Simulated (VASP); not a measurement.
# BaF2: NMR shieldings

What are the shielding tensors of BaF2? The cell has space group P6_3/mmc, a computed entry that need not be the common form of this compound. The start is a computed cell from the Materials Project.

Calculated with VASP 6.6.1; LDA; plane waves and PAW (Ba_sv, F), in the first sound run; inputs show where later runs differ.

## (1) Set-up

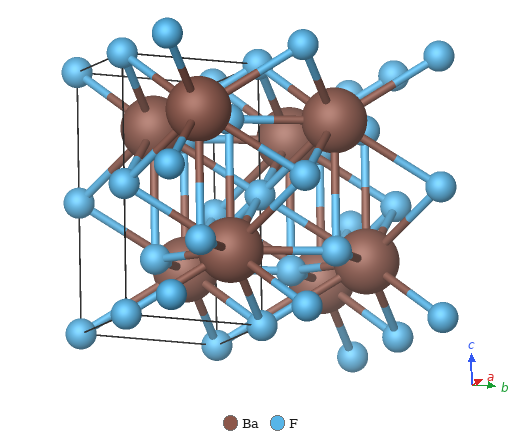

Start, viewed slightly off an axis; barium brown, fluorine blue. 2×2×1 cells are drawn. Bonds to atoms that aren't drawn are left out. Some periodic images of atoms are drawn too.

Structure file:

```xyz
6
Lattice="4.4554 0.0000 0.0000 -2.2277 3.8585 0.0000 0.0000 0.0000 6.2167" Properties=species:S:1:pos:R:3 pbc="T T T"
Ba    2.2277    1.2862    4.6625
Ba    0.0000    2.5723    1.5542
F     0.0000    2.5723    4.6625
F     2.2277    1.2862    1.5542
F     0.0000    0.0000    0.0000
F     0.0000    0.0000    3.1083
```

## (2) Ground state

Linear response needs an insulator, so the gap is checked first.

Input file INCAR:

```
SYSTEM = BaF2
PREC = Accurate
ENCUT = 520
EDIFF = 1E-07
NELM = 100
ISMEAR = 0
SIGMA = 0.01
LREAL = .FALSE.
ALGO = Normal
GGA = CA
NBANDS = 30
LORBIT = 11
LWAVE = .FALSE.
LCHARG = .FALSE.
KPAR = 2
```

Input file POSCAR:

```
BaF2
1.0
    4.4553904660      0.0000000000      0.0000000000
   -2.2276952330      3.8584813274      0.0000000000
    0.0000000000      0.0000000000      6.2166700000
Ba F
2 4
Direct
    0.6666666667      0.3333333333      0.7500000000
    0.3333333333      0.6666666667      0.2500000000
    0.3333333333      0.6666666667      0.7500000000
    0.6666666667      0.3333333333      0.2500000000
    0.0000000000      0.0000000000      0.0000000000
    0.0000000000      0.0000000000      0.5000000000
```

Input file KPOINTS:

```
Automatic mesh
0
Gamma
5 5 3
0 0 0
```

The projector-augmented-wave data sets are Ba_sv and F (PBE family, release 64).

Command:

```bash
$ mpirun -np 2 vasp_std
```

The program printed:

```text
[banner, memory and clock lines left out]
running    2 mpi-ranks, on    1 nodes
 distrk:  each k-point on    1 cores,    2 groups
 distr:  one band on    1 cores,    1 groups

 POSCAR found type information on POSCAR BaF
 POSCAR found :  2 types and       6 ions
|                                                                             |
|               ----> ADVICE to this user running VASP <----                  |
|                                                                             |
|     You enforced a specific xc type in the INCAR file but a different       |
|     [... a line on the potential file left out ...]
|     I HOPE YOU KNOW WHAT YOU ARE DOING!                                     |
|                                                                             |

 LDA part: xc-table for (Slater(with rela. corr.)+CA(PZ))
 , standard interpolation
 POSCAR, INCAR and KPOINTS ok, starting setup
 FFT: planning ... GRIDC
 FFT: planning ... GRID_SOFT
 FFT: planning ... GRID
 WAVECAR not read
 entering main loop
       N       E                     dE             d eps       ncg     rms          rms(c)
DAV:   1     0.336102579891E+03    0.33610E+03   -0.24868E+04   600   0.149E+03
DAV:   2    -0.198058644496E+02   -0.35591E+03   -0.34254E+03   858   0.321E+02
DAV:   3    -0.387080673973E+02   -0.18902E+02   -0.18792E+02   710   0.816E+01
DAV:   4    -0.393809967260E+02   -0.67293E+00   -0.67246E+00   906   0.120E+01
DAV:   5    -0.393857367115E+02   -0.47400E-02   -0.47397E-02   688   0.115E+00    0.102E+01
DAV:   6    -0.368499586558E+02    0.25358E+01   -0.12244E+01   678   0.222E+01    0.572E+00
DAV:   7    -0.367769592194E+02    0.72999E-01   -0.80498E-01   788   0.543E+00    0.291E+00
DAV:   8    -0.367177890165E+02    0.59170E-01   -0.11401E-01   718   0.255E+00    0.541E-01
DAV:   9    -0.367152585085E+02    0.25305E-02   -0.14017E-02   768   0.703E-01    0.148E-01
DAV:  10    -0.367155711892E+02   -0.31268E-03   -0.18216E-03   798   0.266E-01    0.693E-02
DAV:  11    -0.367155699113E+02    0.12779E-05   -0.33770E-04   734   0.135E-01    0.247E-02
DAV:  12    -0.367155648249E+02    0.50864E-05   -0.12032E-04   804   0.649E-02    0.106E-02
DAV:  13    -0.367155635934E+02    0.12315E-05   -0.11515E-05   708   0.208E-02    0.581E-03
DAV:  14    -0.367155630571E+02    0.53629E-06   -0.45821E-06   714   0.154E-02    0.123E-03
DAV:  15    -0.367155630524E+02    0.47007E-08   -0.25815E-07   620   0.331E-03
   1 F= -.36715563E+02 E0= -.36715563E+02  d E =-.393033E-70
```

Run time: 22 s. Hardware: 2 MPI ranks of AMD EPYC 7R43, shared host; peak memory 0.34 GiB; 42 s of CPU time.

Lines that name or quote the potential files are left out of all logs, and their timing lines are given in words.

Parts of OUTCAR (step 2):

```text
ion  position               nearest neighbor table
   1  0.667  0.333  0.750-   3 2.57   3 2.57   3 2.57   6 3.01   5 3.01   5 3.01   6 3.01   5 3.01
                             6 3.01   4 3.11   4 3.11   2 4.03   2 4.03   2 4.03   2 4.03   2 4.03
   2  0.333  0.667  0.250-   4 2.57   4 2.57   4 2.57   6 3.01   5 3.01   6 3.01   5 3.01   6 3.01
                             5 3.01   3 3.11   3 3.11   1 4.03   1 4.03   1 4.03   1 4.03   1 4.03
   3  0.333  0.667  0.750-   1 2.57   1 2.57   1 2.57   2 3.11   2 3.11
   4  0.667  0.333  0.250-   2 2.57   2 2.57   2 2.57   1 3.11   1 3.11
   5  0.000  0.000  0.000-   1 3.01   2 3.01   1 3.01   2 3.01   1 3.01   2 3.01
   6  0.000  0.000  0.500-   1 3.01   2 3.01   1 3.01   2 3.01   1 3.01   2 3.01

  LATTYP: Found a hexagonal cell.
 ALAT       =     4.4553904660
 C/A-ratio  =     1.3953142934

 Subroutine GETGRP returns: Found 24 space group operations
 (whereof 12 operations were pure point group operations)

The static configuration has the point symmetry D_3d.
 The point group associated with its full space group is D_6h.

 Found     10 irreducible k-points:

   k-points           NKPTS =     10   k-points in BZ     NKDIM =     10   number of bands    NBANDS=     30

   dimension x,y,z NGX =    36 NGY =   36 NGZ =   48
   dimension x,y,z NGXF=    72 NGYF=   72 NGZF=   96

   ENCUT  =  520.0 eV  38.22 Ry    6.18 a.u.   8.28  8.28 11.56*2*pi/ulx,y,z

   NELECT =      48.0000    total number of electrons

 k-points in reciprocal lattice and weights: Automatic mesh
   0.00000000  0.00000000  0.00000000       0.013
   0.20000000  0.00000000  0.00000000       0.080
   0.40000000  0.00000000  0.00000000       0.080
   0.20000000  0.20000000  0.00000000       0.080
   0.40000000  0.20000000  0.00000000       0.080
   0.00000000  0.00000000  0.33333333       0.027
   0.20000000  0.00000000  0.33333333       0.160
   0.40000000  0.00000000  0.33333333       0.160
   0.20000000  0.20000000  0.33333333       0.160
   0.40000000  0.20000000  0.33333333       0.160

 average (electrostatic) potential at core
       1 -36.8817       2 -36.8817       3 -77.1337       4 -77.1337       5 -76.1730
       6 -76.1730

 E-fermi :  -0.9226

 k-point     1 :       0.0000    0.0000    0.0000
  band No.  band energies     occupation
    ...
     20      -1.9402      2.00000
     21      -1.9402      2.00000
     22      -1.3299      2.00000
     23      -1.3299      2.00000
     24      -1.0462      2.00000
     25       4.5962      0.00000
     26       5.6926      0.00000
     27       5.6926      0.00000
     28       7.0129      0.00000
     29       7.1002      0.00000
    ...

 k-point     2 :       0.2000    0.0000    0.0000
  band No.  band energies     occupation
    ...
     20      -1.9153      2.00000
     21      -1.8155      2.00000
     22      -1.7427      2.00000
     23      -1.4123      2.00000
     24      -1.0897      2.00000
     25       5.1318      0.00000
     26       5.8330      0.00000
     27       6.0633      0.00000
     28       6.6821      0.00000
     29       7.5595      0.00000
    ...

 k-point     3 :       0.4000    0.0000    0.0000
  band No.  band energies     occupation
    ...
     20      -1.9469      2.00000
     21      -1.8309      2.00000
     22      -1.6469      2.00000
     23      -1.5273      2.00000
     24      -1.1666      2.00000
     25       5.8429      0.00000
     26       5.9757      0.00000
     27       6.0532      0.00000
     28       6.1086      0.00000
     29       7.4323      0.00000
    ...

  Total       -4.7431707     -4.7431707     -3.7307447     -0.0000000      0.0000000     -0.0000000
  in kB      -71.1081456    -71.1081456    -55.9301675     -0.0000000      0.0000000     -0.0000000
  external PRESSURE =     -66.0488195 kB  Pullay stress =       0.0000000 kB

  energy-cutoff  :      520.00
  volume of cell :      106.87
      direct lattice vectors                 reciprocal lattice vectors
     4.455390466  0.000000000  0.000000000     0.224447219  0.129584662  0.000000000
    -2.227695233  3.858481327  0.000000000     0.000000000  0.259169325  0.000000000
     0.000000000  0.000000000  6.216670000     0.000000000  0.000000000  0.160857823

 POSITION                                       TOTAL-FORCE (eV/Angst)
 -----------------------------------------------------------------------------------
      2.22770      1.28616      4.66250         0.000000     -0.000000     -0.000000
     -0.00000      2.57232      1.55417        -0.000000      0.000000     -0.000000
     -0.00000      2.57232      4.66250         0.000000      0.000000     -0.000000
      2.22770      1.28616      1.55417        -0.000000      0.000000      0.000000
      0.00000      0.00000      0.00000         0.000000      0.000000     -0.000000
      0.00000      0.00000      3.10833         0.000000      0.000000     -0.000000
 -----------------------------------------------------------------------------------
    total drift:                               -0.000000     -0.000000     -0.000000

  FREE ENERGIE OF THE ION-ELECTRON SYSTEM (eV)
  ---------------------------------------------------
  free  energy   TOTEN  =       -36.7155630524 eV

  energy  without entropy=      -36.7155630524  energy(sigma->0) =      -36.71556305

 total charge
# of ion       s       p       d       tot
------------------------------------------
    1        1.987   5.603   0.220   7.810
    2        1.987   5.603   0.220   7.810
    3        1.727   4.340   0.000   6.068
    4        1.727   4.340   0.000   6.068
    5        1.722   4.302   0.000   6.024
    6        1.722   4.302   0.000   6.024
--------------------------------------------------
tot         10.875  28.490   0.441  39.805

[... 3 further parts left out ...]
```

The gap is read on the k-mesh alone, so it is an upper bound where the band edges lie off the mesh. Harder data sets than Ba_sv exist (the GW ones), and pressures, volumes and forces can shift noticeably with them. The PAW data sets were made with PBE, though LDA sets exist; this is a small mismatch.

A gap read on the k-mesh alone can miss the band edges.

This step gave:

| Item | Value |
| --- | --- |
| free energy (TOTEN) | -36.72 eV |
| Fermi energy | -0.9226 eV |
| pressure | -6.605 GPa |
| gap on the k-mesh | 5.642 eV |
| least direct gap on the k-mesh | 5.642 eV |

The cell has a gap of 5.64 eV on this mesh and a pressure of -6.6 GPa, which holds the misfit of the given cell and coordinates with this functional, and any error of cutoff, mesh and data sets. Spin-orbit coupling is left out, which can shift or reorder these edges.

(Continued in part 2 of 3.)

[Lines on the potential files, build, host, timing and source positions are cut from VASP's logs without a mark.]

[Logs are printed without paths, hosts, clocks, repeated set-up lines and the standing remarks that a program may print on its own settings, such as how far it seeks lower states.]

[Hosts, paths, dates, database ids (printed as entryN), source tags and the programs' standing remarks are cut or masked in the printed files.]
